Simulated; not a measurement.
**AlInSb₂: single-point calculation**

System: AlInSb₂ (P-4m2, 4 atoms in the cell).
Method: DFT PBEsol, scalar-relativistic, plane waves, PAW, no spin polarisation.

The structure derives from a Materials Project entry. Figures and captions count atoms from 1; the log counts them from 0 in places.

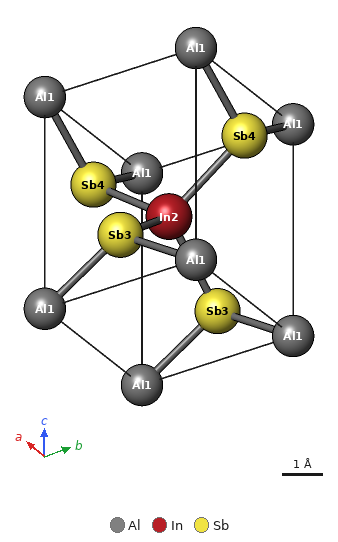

The structure (ball-and-stick view of the cell of the calculation, seen at an oblique angle; atoms are numbered from 1 in the order of the input). Near neighbours in the crystal (not all of them lie inside the picture): Al has 4 Sb at 2.69 Å; In has 4 Sb at 2.80 Å; Sb has 2 Al at 2.69 Å and 2 In at 2.80 Å.

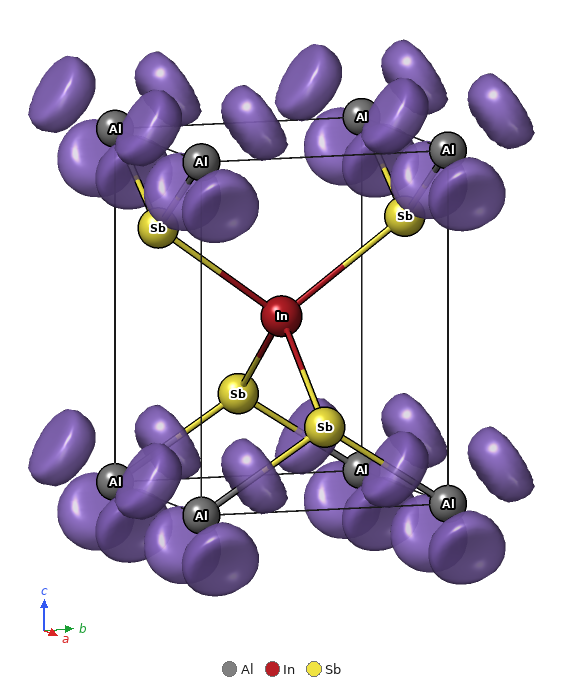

Isosurface of the ELF at 0.75 (purple), seen slightly off an axis. Core shells and regions of very low density are left out. Sticks mark near contacts. The outline is the cell set on symmetry axes. Along the contacts the grid gives the following. Al–Sb (2.69 Å): the ELF peaks at about 0.90 between the atoms, which marks a covalent bond. In–Sb (2.80 Å): the ELF peaks at about 0.65 between the atoms. Core electrons are frozen (PAW), so the fields are smoothed inside the atomic spheres.

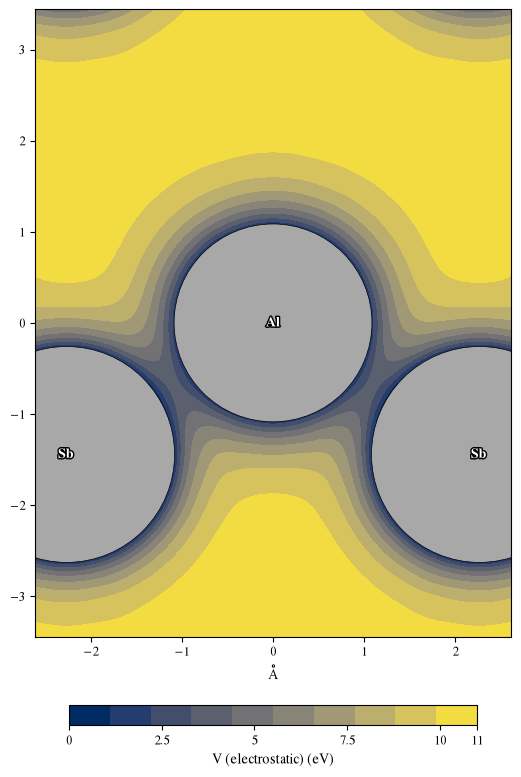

Electrostatic potential (local pseudopotential plus Hartree) felt by an electron on the (010) plane of the conventional cell. Grey discs, where drawn, cover atomic cores. Atoms in the plane: Al and Sb. Outside the cores the potential energy rises away from the atoms and is highest about 2.8 Å from the nearest atoms; outside the discs it spans about 10 eV, and its zero is arbitrary.

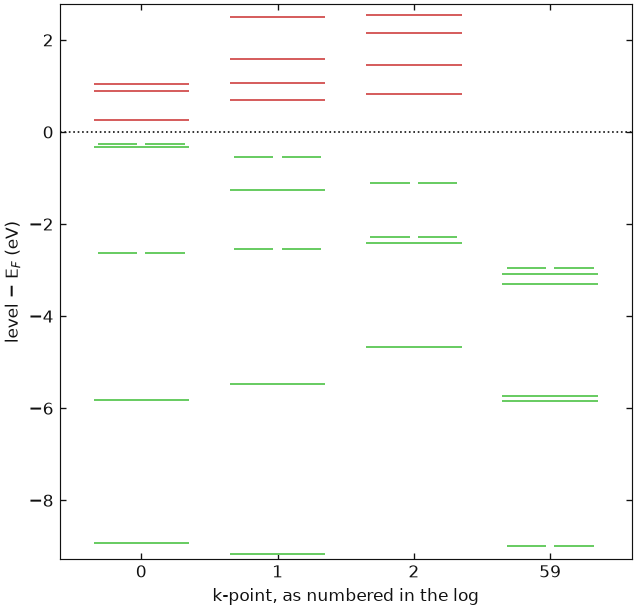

Kohn–Sham levels near the Fermi level (dotted) at the few k-points that the log prints; levels within 0.02 eV of each other stand side by side. Among these points the highest filled and lowest empty levels are 0.54 eV apart, which is the gap on the mesh.

The input and output of the run follow.

Input file:
```yaml
crystal:
  lattice:
    - [4.5297125026, 0.0, 0.0]
    - [0.0, 4.5297125026, 0.0]
    - [0.0, 0.0, 6.1831993478]
  atoms:
    - { symbol: Al, position: [0.0, 0.0, 0.0] }
    - { symbol: In, position: [0.5, 0.5, 0.5] }
    - { symbol: Sb, position: [0.0, 0.5, 0.2334933427] }
    - { symbol: Sb, position: [0.5, 0.0, 0.7665066573] }
basis:
  ecutwfc: 420
kpoints:
  mp_grid: { grid: [8, 8, 6] }
hamiltonian:
  xc: pbesol
scf:
  occupations: { method: gaussian, width: 0.05 }
output:
  forces: true
  stress: true
  eigenvalues: true
  write_density: true
  write_potential: true
  elf: true
  volumetric_format: npy
```

Launched with:
```bash
dft run input.yaml --threads 1 --pin off --max-ram 2048MiB --backend cpu --events-out ev --progress --plain --runs-dir out
```

What the program printed:
```
Engine: dft, x86_64-unknown-linux-gnu
Pseudopotentials: kind: paw
Pseudopotential: Al, paw, valence charge 3, recommended cutoff 420 eV (normal), Al.paw
Pseudopotential: In, paw, valence charge 13, recommended cutoff 420 eV (normal), In.paw
Pseudopotential: Sb, paw, valence charge 15, recommended cutoff 420 eV (normal), Sb.paw
Functional definition: PBEsol
  exchange = pbesol_x
  correlation = pbesol_c
Crystal: 4 atoms, lattice volume = 126.869 Å³
Basis set: ecut = 420 eV, 2469 PW (Γ), exchange–correlation on 64×64×90 points (8 copies of the dense FFT grid, shifted against one another)
Bands: 28, of which v1, the nominal top of the filled ones, is band 23 counted from 1 (22 counted from 0)
Symmetry: 8 space group operations
Space group: P-4m2 (ITA 115), of the structure as read, at distance tolerance 5.0e-5 Å
k-points: 60 of 384 (time reversal used)
Non-local potential: Al, projectors of the file, l = 0: 2, l = 1: 2, l = 2: 1
Non-local potential: In, projectors of the file, l = 0: 2, l = 1: 2, l = 2: 2, l = 3: 2
Non-local potential: Sb, projectors of the file, l = 0: 2, l = 1: 2, l = 2: 2, l = 3: 2
PAW form: soft (Blöchl's): semilocal exchange-correlation on the pseudo side does not see the compensation charge
PAW frozen core: Al, regenerated for the run's functional, and the local potential with it (the file was generated under x = pbe(κ = 0.804, μ = 0.2195149727645171), c = pbe(β = 0.06672455060314922))
PAW frozen core: In, regenerated for the run's functional, and the local potential with it (the file was generated under x = pbe(κ = 0.804, μ = 0.2195149727645171), c = pbe(β = 0.06672455060314922))
PAW frozen core: Sb, regenerated for the run's functional, and the local potential with it (the file was generated under x = pbe(κ = 0.804, μ = 0.2195149727645171), c = pbe(β = 0.06672455060314922))
PAW one-centre angular grid: Al, 110 points (default); XC on 64 Gauss nodes
PAW one-centre angular grid: In, 590 points (default); XC on 64 Gauss nodes
PAW one-centre angular grid: Sb, 590 points (default); XC on 64 Gauss nodes
Initial density: superposition of atomic densities (neutral atoms: chi_scale 0, normalization atom), corrected by the library's trained network
Initial wavefunctions: pseudopotential atomic-orbital guess
Functional: x = pbesol(κ = 0.804, μ = 0.12345679012345678), c = pbesol(β = 0.046)
SCF iter   1: F=—  HF=-18866.489172 eV  |F-HF|=—  |Δ(HF+E_count)|=         —  Δρ=3.16e-3  dr2=2.11e-2  ethr=1.77e-3  ⟨swp⟩=7.3  Hψ=8063  notcnv=0
preconditioner: auto → Resta (q_TF=auto, 2.304 Å⁻¹)  ε∞=3.2  [insulator: Δε(μ)=0.541 eV  Ē_g=11.297 eV  σ=0.050 eV  W_gap=1.00  n_scr=28 (ndim 8)  ℏωp=16.8 eV  f_vac=0.056  D(μ)=0.00/eV (n_scr^D=0)  ε∞_Penn≈3.2]
SCF iter   2: F=—  HF=-18866.481277 eV  |F-HF|=—  |Δ(HF+E_count)|=   7.89e-3  Δρ=1.88e-3  dr2=6.61e-3  ethr=4.58e-5  ⟨swp⟩=1.9  Hψ=2548  notcnv=0  defer=3
SCF iter   3: F=—  HF=-18866.480543 eV  |F-HF|=—  |Δ(HF+E_count)|=   7.34e-4  Δρ=7.84e-4  dr2=6.27e-4  ethr=1.44e-5  ⟨swp⟩=2.0  Hψ=3000  notcnv=0  defer=3
SCF iter   4: F=—  HF=-18866.480300 eV  |F-HF|=—  |Δ(HF+E_count)|=   2.43e-4  Δρ=2.31e-4  dr2=1.07e-4  ethr=1.36e-6  ⟨swp⟩=2.0  Hψ=2998  notcnv=0  defer=3
SCF iter   5: F=—  HF=-18866.480371 eV  |F-HF|=—  |Δ(HF+E_count)|=   7.13e-5  Δρ=9.38e-5  dr2=1.04e-5  ethr=2.32e-7  ⟨swp⟩=2.0  Hψ=3000  notcnv=0  defer=3
SCF iter   6: F=—  HF=-18866.480386 eV  |F-HF|=—  |Δ(HF+E_count)|=   1.43e-5  Δρ=2.13e-5  dr2=7.56e-7  ethr=2.27e-8  ⟨swp⟩=2.0  Hψ=3000  notcnv=0  defer=3
SCF iter   7: F=-18866.480386 eV  HF=-18866.480386 eV  |F-HF|=5.45e-8  |Δ(HF+E_count)|=   2.48e-7  Δρ=4.24e-6  dr2=2.73e-8  ethr=2.17e-10  ⟨swp⟩=14.8  Hψ=13090  notcnv=0
SCF 1 converged in 7 iterations: F = -18866.480386 eV  dr2 = 2.73e-8
  greatest PAW one-centre occupation: 0.996 electrons in one spin orbital (limit 2), on the Sb atom at site 3 (counted from 0), in its partial waves of l = 2
SCF converged after 7 iterations
Free energy (F): -18866.480386 eV
Harris-Foulkes:  -18866.480386 eV  (|F-HF|=5.45e-8)
Internal energy: -18866.480386 eV  (E = F + TS)
E sigma→0 (E₀):  -18866.480386 eV
Fermi energy:    6.867360 eV
--- Per-component energies (eV) ---
  E_band       = -476.227930
  E_kinetic    = 681.176214
  E_local      = -5279.392673  (includes V_loc(G=0)·N_el)
  E_nonlocal   = 1108.990282
  E_hartree    = 2317.101401
  E_xc         = -526.604675
  E_vxc        = -320.853030  (∫ρ·V_xc dr)
  E_paw        = -13541.145046  (= ΣΔE_a)
  E_vpaw       = -1300.351004  (= ΣTr[D̂ρ^β])
  E_aug_tail   = 0.000019  (compensation charges beyond the density's cutoff)
  E_ewald      = -3627.524664
  E_core_change = 0.918756  (= ΣΔE_core)
  E_smearing   = -0.000000  (= −TS)
  E_closure    = 0.000000  (closes the sum)
  Σ components = -18866.480386   (vs F -18866.480386, Δ=0.00e0)
--- Forces (eV/Å), atoms counted from 1 ---
  atom   1  Al    -0.00000000     0.00000000     0.00000000
  atom   2  In    -0.00000000     0.00000000     0.00000000
  atom   3  Sb     0.00000000     0.00000000    -0.03266490
  atom   4  Sb     0.00000000     0.00000000     0.03266490
  max |Σ_I F_I| component: 4.16e-17 eV/Å
--- Stress (GPa, compression-positive) ---
       -0.374447       0.000000      -0.000000
        0.000000      -0.374447       0.000000
       -0.000000       0.000000       0.713731
  P = ⅓ Tr σ = -0.0117 GPa (-0.117 kbar)
--- Band table (eV; the first three rows and the last of 60) ---
  k-point 0: bands = ["-21.7077", "-21.7077", "-21.7076", "-21.7053", "-21.6895", "-21.6895", "-21.6837", "-21.6810", "-21.6805", "-21.6791", "-7.8041", "-7.7391", "-7.7391", "-7.6856", "-7.6707", "-4.0710", "-2.0533", "1.0443", "4.2377", "4.2377", "6.5394", "6.5966", "6.5966", "7.1350", "7.7643", "7.9114", "9.6504", "9.6883"]
  k-point 1: bands = ["-21.7077", "-21.7077", "-21.7075", "-21.7055", "-21.6895", "-21.6895", "-21.6835", "-21.6811", "-21.6805", "-21.6792", "-7.8046", "-7.7392", "-7.7392", "-7.6852", "-7.6707", "-3.9834", "-2.2960", "1.3889", "4.3316", "4.3316", "5.6067", "6.3157", "6.3157", "7.5583", "7.9385", "8.4553", "9.3669", "10.0765"]
  k-point 2: bands = ["-21.7076", "-21.7076", "-21.7071", "-21.7059", "-21.6896", "-21.6896", "-21.6831", "-21.6815", "-21.6803", "-21.6793", "-7.8055", "-7.7395", "-7.7395", "-7.6846", "-7.6707", "-3.7264", "-2.8034", "2.1908", "4.4480", "4.5969", "4.5969", "5.7567", "5.7567", "7.6885", "8.3149", "9.0120", "9.3987", "10.9613"]
  k-point 59: bands = ["-21.7090", "-21.7073", "-21.7028", "-21.7028", "-21.6925", "-21.6889", "-21.6835", "-21.6835", "-21.6777", "-21.6777", "-7.7873", "-7.7873", "-7.7113", "-7.6897", "-7.6737", "-2.1159", "-2.1159", "1.0177", "1.1285", "3.5695", "3.7916", "3.9053", "3.9053", "10.6225", "10.7560", "10.7560", "10.9594", "11.2229"]
```

Results in brief:

| quantity | value |
| --- | --- |
| outcome | converged |
| space group (tolerance 0.01 Å) | P-4m2 (115) |
| electrons treated | 46 |
| free energy | −18866.4804 eV |
| Fermi energy | 6.867 eV |
| gap on the k-point mesh | 0.54 eV |
| pressure | −0.01 GPa |
| largest force (length of the vector) | 0.033 eV/Å |
| hardware | 1 thread of Intel Xeon (Granite Rapids), 32 GiB of memory available, shared host |
| wall time | 13 s |
| peak memory | 0.47 GiB |
